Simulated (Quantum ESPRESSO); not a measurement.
# Bands by layer and vacuum level of monolayer H-MoSe2, strain -4 %

Wanted: the bands by layer, the work function or ionisation potential, and valence spectra of monolayer H-MoSe2, strain -4 %.

Calculated with Quantum ESPRESSO 7.5; DFT, PBEsol, plane waves, ultrasoft GBRV pseudopotentials, scalar-relativistic.

### 1. The structure

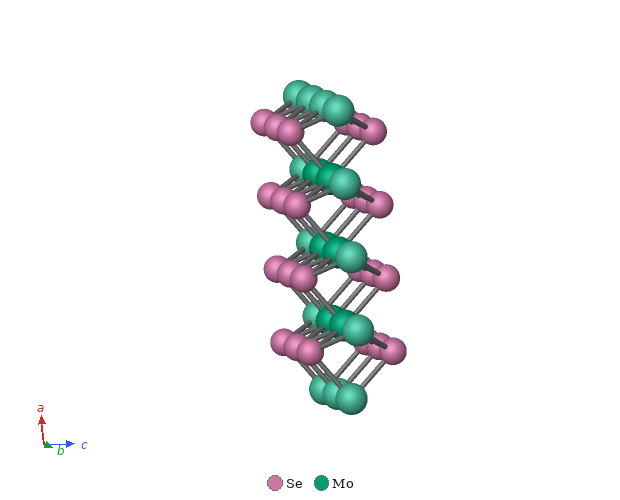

Start, viewed from the side, with the c axis across the page; selenium pink, molybdenum teal. 3×2×1 cells are drawn. Some periodic images of atoms are drawn too.

The cell holds 3 atoms: 2 Se and 1 Mo. Cell: a = 3.160 Å, b = 3.160 Å, c = 18.226 Å, α = 90.0°, β = 90.0°, γ = 120.0°. It derives from MoSe2. How the cell was made: sheets cut from a layered crystal; 1 sheet; biaxial strain (%): -4. Regions: L1, 1 atom (1 Se); L2, 1 atom (1 Mo); L3, 1 atom (1 Se). Vacuum lies along c.

### 2. Relaxing the atoms

Levels and vacuum steps follow bond lengths, so the atoms are relaxed first. A dispersion term is on.

relax.in reads:

```
&control
  calculation = 'relax'
  prefix = 'pes'
  outdir = './tmp'
  pseudo_dir = './pp'
  tprnfor = .true.
  nstep = 45
  forc_conv_thr = 0.00117
/
&system
  ibrav = 0
  nat = 3
  ntyp = 2
  ecutwfc = 40.0
  ecutrho = 200.0
  occupations = 'smearing'
  nbnd = 21
  smearing = 'fd'
  degauss = 0.00147
  vdw_corr = 'dft-d3'
  dftd3_version = 4
/
&electrons
  conv_thr = 1.8e-08
  mixing_beta = 0.3
  electron_maxstep = 120
  mixing_mode = 'local-TF'
/
&ions
/
ATOMIC_SPECIES
Se 78.9710 se_pbesol_v1.uspp.F.UPF
Mo 95.9500 mo_pbesol_v1.uspp.F.UPF
CELL_PARAMETERS angstrom
 3.160321817 0.000000000 0.000000000
 -1.580160908 2.736918977 0.000000000
 0.000000000 0.000000000 18.225535999
ATOMIC_POSITIONS crystal
Se 0.000000000 0.000000000 0.588489469
Mo 0.333333333 0.666666667 0.499822666
Se 0.000000000 0.000000000 0.411510531
K_POINTS automatic
12 12 1 0 0 0
```

Started as:

```
$ OMP_NUM_THREADS=1 mpirun -n 4 pw.x -nk 4 -in relax.in > relax.out
```

The log of the run:

```text
Program PWSCF v.7.5 starts

     This program is part of the open-source Quantum ESPRESSO suite
     for quantum simulation of materials; please cite
         "P. Giannozzi et al., J. Phys.:Condens. Matter 21 395502 (2009);
         "P. Giannozzi et al., J. Phys.:Condens. Matter 29 465901 (2017);
         "P. Giannozzi et al., J. Chem. Phys. 152 154105 (2020);
          URL
     in publications or presentations arising from this work. More details at

     Parallel version (MPI & OpenMP), running on       4 processor cores
     Number of MPI processes:                 4
     Threads/MPI process:                     1

     MPI processes distributed on     1 nodes
     148730 MiB available memory on the printing compute node when the environment starts

     Current dimensions of program PWSCF are:
     Max number of different atomic species (ntypx) = 10
     Max number of k-points (npk) =  40000
     Max angular momentum in pseudopotentials (lmaxx) =  4
     Message from routine setup:
     using ibrav=0 with symmetry is DISCOURAGED, use correct ibrav instead

     K-points division:     npool     =       4
     Subspace diagonalization in iterative solution of the eigenvalue problem:
     a serial algorithm will be used

     G-vector sticks info
     --------------------
     sticks:   dense  smooth     PW     G-vecs:    dense   smooth      PW
     Sum         499     385    121                50993    36175    6281

     Using Slab Decomposition

     bravais-lattice index     =            0
     lattice parameter (alat)  =       5.9721  a.u.
     unit-cell volume          =    1063.8249 (a.u.)^3
     number of atoms/cell      =            3
     number of atomic types    =            2
     number of electrons       =        26.00
     number of Kohn-Sham states=           21
     kinetic-energy cutoff     =      40.0000  Ry
     charge density cutoff     =     200.0000  Ry
     scf convergence threshold =      1.8E-08
     mixing beta               =       0.3000
     number of iterations used =            8  local-TF  mixing
     energy convergence thresh.=      1.0E-04
     force convergence thresh. =      1.2E-03
     Exchange-correlation= SLA  PW   PSX  PSC
                           (   1   4  10   8   0   0   0)
     nstep                     =           45

     celldm(1)=   5.972143  celldm(2)=   0.000000  celldm(3)=   0.000000
     celldm(4)=   0.000000  celldm(5)=   0.000000  celldm(6)=   0.000000

     crystal axes: (cart. coord. in units of alat)
               a(1) = (   1.000000   0.000000   0.000000 )
               a(2) = (  -0.500000   0.866025   0.000000 )
               a(3) = (   0.000000   0.000000   5.766987 )

     reciprocal axes: (cart. coord. in units 2 pi/alat)
               b(1) = (  1.000000  0.577350 -0.000000 )
               b(2) = (  0.000000  1.154701  0.000000 )
               b(3) = (  0.000000 -0.000000  0.173401 )

     PseudoPot. # 1 for Se read from file:
     ./pp/se_pbesol_v1.uspp.F.UPF
     Pseudo is Ultrasoft + core correction, Zval =  6.0
     Generated by new atomic code, or converted to UPF format
     Using radial grid of  877 points,  6 beta functions with:
                l(1) =   0
                l(2) =   0
                l(3) =   1
                l(4) =   1
                l(5) =   2
                l(6) =   2
     Q(r) pseudized with  8 coefficients,  rinner =    1.300   1.300   1.300
                                                       1.300   1.300

     PseudoPot. # 2 for Mo read from file:
     ./pp/mo_pbesol_v1.uspp.F.UPF
     Pseudo is Ultrasoft + core correction, Zval = 14.0
     Generated by new atomic code, or converted to UPF format
     Using radial grid of  889 points,  6 beta functions with:
                l(1) =   0
                l(2) =   0
                l(3) =   1
                l(4) =   1
                l(5) =   2
                l(6) =   2
     Q(r) pseudized with  6 coefficients,  rinner =    1.000   1.000   1.000
                                                       1.000   1.000

     atomic species   valence    mass     pseudopotential
     Se                6.00    78.97100     Se( 1.00)
     Mo               14.00    95.95000     Mo( 1.00)

      6 Sym. Ops. (no inversion) found

   Cartesian axes

     site n.     atom                  positions (alat units)
         1        Se     tau(   1) = (   0.0000000   0.0000000   3.3938113  )
         2        Mo     tau(   2) = (  -0.0000000   0.5773503   2.8824710  )
         3        Se     tau(   3) = (   0.0000000   0.0000000   2.3731760  )

     --------------------------------------------
     DFT-D3 Dispersion Correction (3-body terms):
     --------------------------------------------
       Reference C6 values for interpolation:

         atom   Coordination number   C6
         Se         0.000           427.35
         Se         0.990           427.57
         Se         1.981           421.05
         Mo         0.000          1691.79
         Mo         1.942          1004.01
         Mo        11.056           674.22

       Values used:

         atom   Coordination number  R0_AB[au]  C6      C8
         Se         4.734            3.332    421.05  29958.36
         Mo        10.220            3.547    674.22  77634.20
         Se         4.735            3.332    421.05  29958.36

         Molecular C6 ( Ry / a.u.^6 ) =      4486.39

     number of k points=    19  Fermi-Dirac smearing, width (Ry)=  0.0015
                       cart. coord. in units 2pi/alat
        k(    1) = (   0.0000000   0.0000000   0.0000000), wk =   0.0138889
        k(    2) = (   0.0000000   0.0962250   0.0000000), wk =   0.0833333
        k(    3) = (   0.0000000   0.1924501   0.0000000), wk =   0.0833333
        k(    4) = (   0.0000000   0.2886751   0.0000000), wk =   0.0833333
        k(    5) = (   0.0000000   0.3849002   0.0000000), wk =   0.0833333
        k(    6) = (   0.0000000   0.4811252   0.0000000), wk =   0.0833333
        k(    7) = (   0.0000000  -0.5773503   0.0000000), wk =   0.0416667
        k(    8) = (   0.0833333   0.1443376   0.0000000), wk =   0.0833333
        k(    9) = (   0.0833333   0.2405626   0.0000000), wk =   0.1666667
        k(   10) = (   0.0833333   0.3367877   0.0000000), wk =   0.1666667
        k(   11) = (   0.0833333   0.4330127   0.0000000), wk =   0.1666667
        k(   12) = (   0.0833333   0.5292377   0.0000000), wk =   0.1666667
        k(   13) = (   0.1666667   0.2886751   0.0000000), wk =   0.0833333
        k(   14) = (   0.1666667   0.3849002   0.0000000), wk =   0.1666667
[...]
DFT-D3 Dispersion         =      -0.06551664 Ry

     convergence has been achieved in  10 iterations

[...]
Forces acting on atoms (cartesian axes, Ry/au):

     atom    1 type  1   force =     0.00000000    0.00000000    0.00051599
     atom    2 type  2   force =     0.00000000    0.00000000    0.00003749
     atom    3 type  1   force =     0.00000000   -0.00000000   -0.00055349

     Total force =     0.000758     Total SCF correction =     0.000010
     Energy error            =      1.8E-04 Ry
     Gradient error          =      5.5E-04 Ry/Bohr

     number of scf cycles    =   4
     number of bfgs steps    =   3

     energy             old  =    -226.1612718766 Ry
     energy             new  =    -226.1614502174 Ry

     CASE: energy            _new < energy            _old

     new trust radius        =       0.0014772512 bohr
     new conv_thr            =       0.0000000002 Ry

ATOMIC_POSITIONS (crystal)
Se               0.0000000000        0.0000000000        0.5931587298
Mo               0.3333333330        0.6666666670        0.4999409923
Se              -0.0000000000       -0.0000000000        0.4067229440

     XML data file
     NEW-OLD atomic charge density approx. for the potential

     negative rho (up, down):  2.373E-03 0.000E+00

     total cpu time spent up to now is       40.2 secs

     per-process dynamical memory:    52.0 Mb

     Self-consistent Calculation

     iteration #  1     ecut=    40.00 Ry     beta= 0.30
     Davidson diagonalization with overlap
     ethr =  1.00E-06,  avg # of iterations =  2.0

     Threshold (ethr) on eigenvalues was too large:
     Diagonalizing with lowered threshold

     Davidson diagonalization with overlap
     ethr =  9.59E-10,  avg # of iterations =  5.2

     negative rho (up, down):  2.373E-03 0.000E+00

     total cpu time spent up to now is       41.7 secs

     total energy              =    -226.16145103 Ry
     estimated scf accuracy    <       0.00000033 Ry

     iteration #  2     ecut=    40.00 Ry     beta= 0.30
     Davidson diagonalization with overlap
     ethr =  1.28E-09,  avg # of iterations =  1.0

     negative rho (up, down):  2.372E-03 0.000E+00

     total cpu time spent up to now is       42.4 secs

     total energy              =    -226.16145101 Ry
     estimated scf accuracy    <       0.00000011 Ry

     iteration #  3     ecut=    40.00 Ry     beta= 0.30
     Davidson diagonalization with overlap
     ethr =  4.42E-10,  avg # of iterations =  1.5

     negative rho (up, down):  2.371E-03 0.000E+00

     total cpu time spent up to now is       43.2 secs

     total energy              =    -226.16145102 Ry
     estimated scf accuracy    <          8.4E-09 Ry

     iteration #  4     ecut=    40.00 Ry     beta= 0.30
     Davidson diagonalization with overlap
     ethr =  3.25E-11,  avg # of iterations =  3.2

     negative rho (up, down):  2.371E-03 0.000E+00

     total cpu time spent up to now is       44.1 secs

     total energy              =    -226.16145102 Ry
     estimated scf accuracy    <          6.1E-10 Ry

     iteration #  5     ecut=    40.00 Ry     beta= 0.30
     Davidson diagonalization with overlap
     ethr =  2.34E-12,  avg # of iterations =  4.6

     negative rho (up, down):  2.371E-03 0.000E+00

     total cpu time spent up to now is       45.0 secs

     total energy              =    -226.16145102 Ry
     estimated scf accuracy    <          2.3E-10 Ry

     iteration #  6     ecut=    40.00 Ry     beta= 0.30
     Davidson diagonalization with overlap
     ethr =  8.96E-13,  avg # of iterations =  1.8

     negative rho (up, down):  2.373E-03 0.000E+00

     total cpu time spent up to now is       45.6 secs

     End of self-consistent calculation

[...]
k = 0.0000-0.5774 0.0000 (  4536 PWs)   bands (ev):

[...]
k = 0.0833 0.5292 0.0000 (  4559 PWs)   bands (ev):

[...]
4.6587   6.6249   8.5237   8.5377   9.1723

          k = 0.1667 0.2887 0.0000 (  4534 PWs)   bands (ev):

[...]
4.8216   6.5983   7.0364   7.6241   9.0356

          k = 0.1667 0.3849 0.0000 (  4541 PWs)   bands (ev):

[...]
4.9113   7.4697   7.8561   8.3645   8.5005

          k = 0.1667 0.4811 0.0000 (  4566 PWs)   bands (ev):

[...]
4.9836   7.2299   8.5921   8.6472   9.3410

          k = 0.1667 0.5774 0.0000 (  4576 PWs)   bands (ev):

   -59.9153 -34.2575 -34.1479 -34.0456 -11.6686 -11.6462  -5.1422  -4.7080
    -3.2533  -2.5261  -1.6907  -1.5508   0.4561   2.8926   3.6774   3.6861
     5.0159   6.6729   9.0867   9.3487   9.7443

          k = 0.2500 0.4330 0.0000 (  4566 PWs)   bands (ev):

   -59.9178 -34.2164 -34.1530 -34.0593 -11.8533 -11.7731  -4.6545  -4.3493
    -2.9304  -2.8320  -2.3601  -1.2003   0.2687   2.5918   3.2802   3.6168
     5.1661   7.7534   8.4528   8.6621   9.0613

          k = 0.2500 0.5292 0.0000 (  4585 PWs)   bands (ev):

   -59.9139 -34.2210 -34.1450 -34.0995 -11.6031 -11.5588  -4.7355  -4.6902
    -3.2192  -2.7014  -2.5914  -1.5891   0.5177   2.7337   3.1775   3.8749
     5.4272   7.1508   8.4422   9.2985   9.8873

          k = 0.3333 0.5774 0.0000 (  4590 PWs)   bands (ev):

   -59.9125 -34.1896 -34.1477 -34.1420 -11.5362 -11.4526  -4.8522  -4.3031
    -3.6957  -2.7740  -2.6607  -1.7534   0.6672   2.6260   3.0032   4.0661
     5.6476   7.4725   7.6148   9.6572  10.8151

     the Fermi energy is     1.5622 ev

!    total energy              =    -226.16145102 Ry
     estimated scf accuracy    <          1.0E-10 Ry
     smearing contrib. (-TS)   =      -0.00000000 Ry
     internal energy E=F+TS    =    -226.16145102 Ry

     The total energy is F=E-TS. E is the sum of the following terms:
     one-electron contribution =    -943.18030006 Ry
     hartree contribution      =     473.76760698 Ry
     xc contribution           =     -78.25741817 Ry
     ewald contribution        =     321.57416820 Ry
     DFT-D3 Dispersion         =      -0.06550797 Ry

     convergence has been achieved in   6 iterations

     negative rho (up, down):  2.373E-03 0.000E+00

     Forces acting on atoms (cartesian axes, Ry/au):

     atom    1 type  1   force =     0.00000000    0.00000000    0.00001042
     atom    2 type  2   force =     0.00000000   -0.00000000    0.00000082
     atom    3 type  1   force =     0.00000000    0.00000000   -0.00001124

     Total force =     0.000015     Total SCF correction =     0.000022
     SCF correction compared to forces is large: reduce conv_thr to get better values
     Energy error            =      8.0E-07 Ry
     Gradient error          =      1.1E-05 Ry/Bohr

     bfgs converged in   5 scf cycles and   4 bfgs steps
     (criteria: energy <  1.0E-04 Ry, force <  1.2E-03 Ry/Bohr)

     End of BFGS Geometry Optimization

     Final energy             =    -226.1614510177 Ry

     File ./tmp/pes.bfgs deleted, as requested
Begin final coordinates

ATOMIC_POSITIONS (crystal)
Se               0.0000000000        0.0000000000        0.5931587298
Mo               0.3333333330        0.6666666670        0.4999409923
Se              -0.0000000000       -0.0000000000        0.4067229440
End final coordinates

     XML data file, charge density, pseudopotentials, collected wavefunctions

     Called by init_run:

     Called by electrons:

     Called by c_bands:

     Called by *egterg:

     Called by h_psi:
                                        0.00s GPU  (    1075 calls)

     General routines

     Parallel routines

=------------------------------------------------------------------------------=
   JOB DONE.
=------------------------------------------------------------------------------=
Note: The following floating-point exceptions are signalling: IEEE_UNDERFLOW_FLAG
Note: The following floating-point exceptions are signalling: IEEE_UNDERFLOW_FLAG
Note: The following floating-point exceptions are signalling: IEEE_UNDERFLOW_FLAG
Note: The following floating-point exceptions are signalling: IEEE_UNDERFLOW_FLAG
```

Elapsed: 46 s, on 4 MPI ranks of Intel Xeon Platinum 8375C at 2.90GHz (Ice Lake), shared host.

Step by step:

```csv
step,energy less that of the first step (eV),largest force (eV/Å)
1,0.0000,1.7570
2,-0.0928,0.9696
3,-0.1385,0.2149
4,-0.1410,0.0142
5,-0.1410,0.0003
```

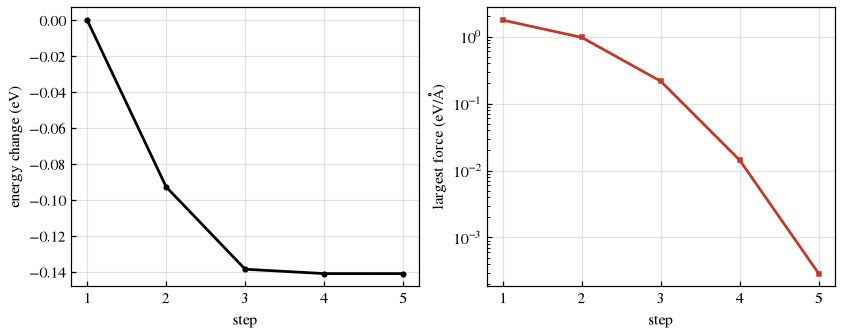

Energy and largest force along the relaxation.

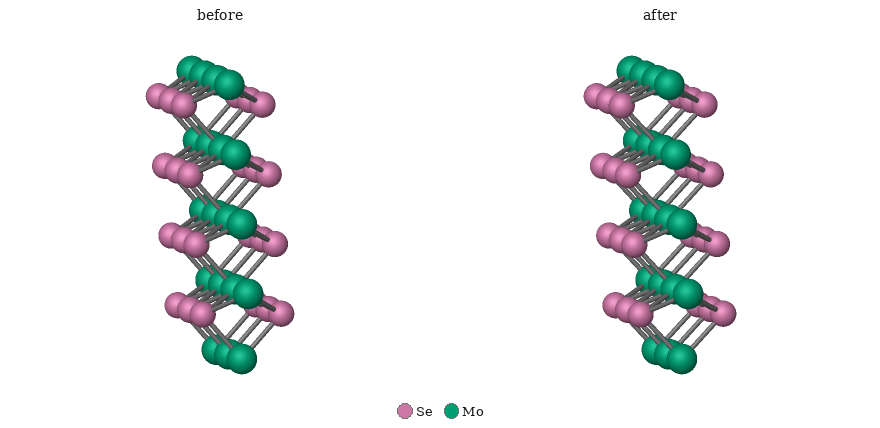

Before and after, at one scale.

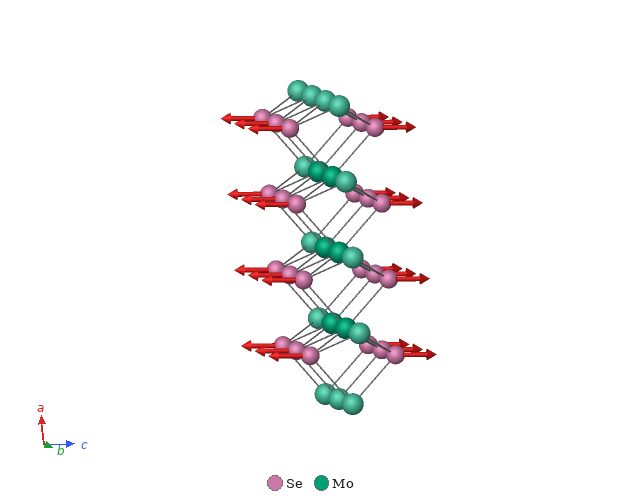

Displacements in the relaxation, exaggerated; the longest in the cell stands for 0.09 Å. 3×2×1 cells are drawn. Some periodic images of atoms are drawn too.

The atoms that moved most (Å):

```csv
atom,dx,dy,dz,length
Se3,0.000,0.000,-0.087,0.087
Se1,0.000,0.000,0.085,0.085
```

The relaxed structure:

```xyz
3
Lattice="3.1603 0.0000 0.0000 -1.5802 2.7369 0.0000 0.0000 0.0000 18.2255" Properties=species:S:1:pos:R:3
Se    0.0000    0.0000   10.8106
Mo    0.0000    1.8246    9.1117
Se    0.0000    0.0000    7.4127
```

This step gave:

* free energy: -3077.0833 eV
* Fermi energy: 1.562 eV
* gap on the k-mesh: 1.452 eV

The relaxation ends 47 meV an atom lower, with a largest force of 2.9e-4 eV/Å.

(Continued in part 2 of 3.)

[Logs are printed without paths, hosts, clocks, repeated set-up lines and the standing remarks that a program may print on its own settings, such as how far it seeks lower states.]

[Hosts, paths, dates, database ids (printed as entryN), source tags and the programs' standing remarks are cut or masked in the printed files.]

[Maps of the electrostatic potential energy from the unnamed code leave out the sawtooth potential of an applied field or a dipole correction, so their vacuum need not be flat; work functions include it.]
